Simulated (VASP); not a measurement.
System: Ta, space group Fm-3m (No. 225).

Starting cell:
```
Ta
1.0
     0.00000    2.07097    2.07097
     2.07097    0.00000    2.07097
     2.07097    2.07097    0.00000
Ta
1
Direct
  0.00000 0.00000 0.00000
```

Calculation (VASP 6.6.1): plane-wave DFT, no spin polarisation; energies at scaled volumes of the given cell, shape and fractions fixed, counted from the fit's minimum, third-order Birch-Murnaghan fit. Level: LDA.

- k mesh: 10×10×10
- occupations: Fermi–Dirac
- smearing width: 0.05 eV
- potentials: VASP PAW LDA potentials, recommended
- wave cutoff: 520 eV

Describe the result: the energy and pressure against volume. The volume takes the values 17.05, 17.41, 17.76, 18.12, 18.48 Å³/atom.

A third-order Birch–Murnaghan fit gives V0 = 17.76 Å³/atom, B0 = 215 GPa and B′ = 3.7. The energy is 20.04 meV/atom at volume 17.05 Å³/atom and 18.11 meV/atom at 18.48 Å³/atom; the lowest computed point is at volume 17.76 Å³/atom (0.00 meV/atom). The pressure falls from 9.38 GPa at volume 17.05 Å³/atom to −7.86 GPa at 18.48 Å³/atom, and changes sign near 17.76 Å³/atom.

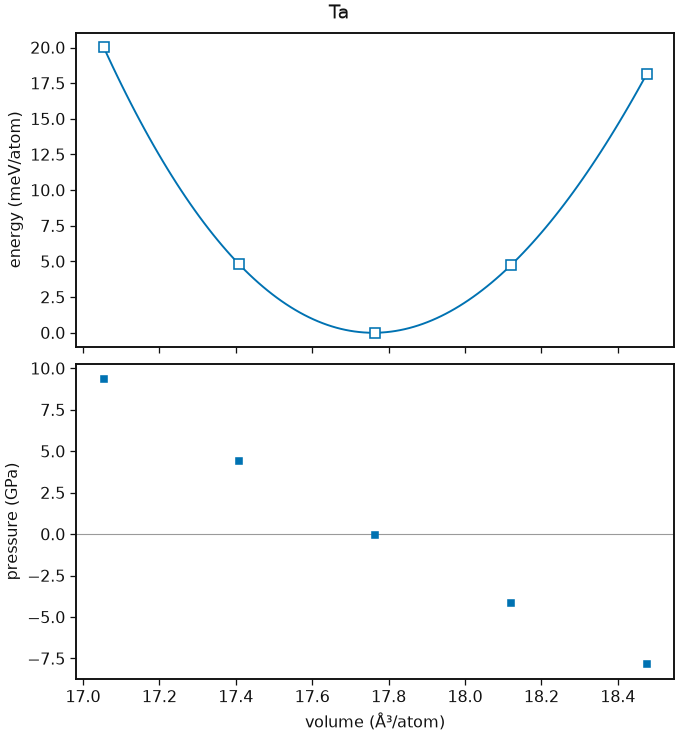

Time and hardware: 6 timed runs behind this (LDA equation of state) took 5.7 to 34 s of wall time each (median 7 s), on one MPI rank of AMD EPYC 7R13 (Zen 3). Launch command: `mpirun -np 1 vasp_std > vasp.out`. The hosts were shared with other jobs.
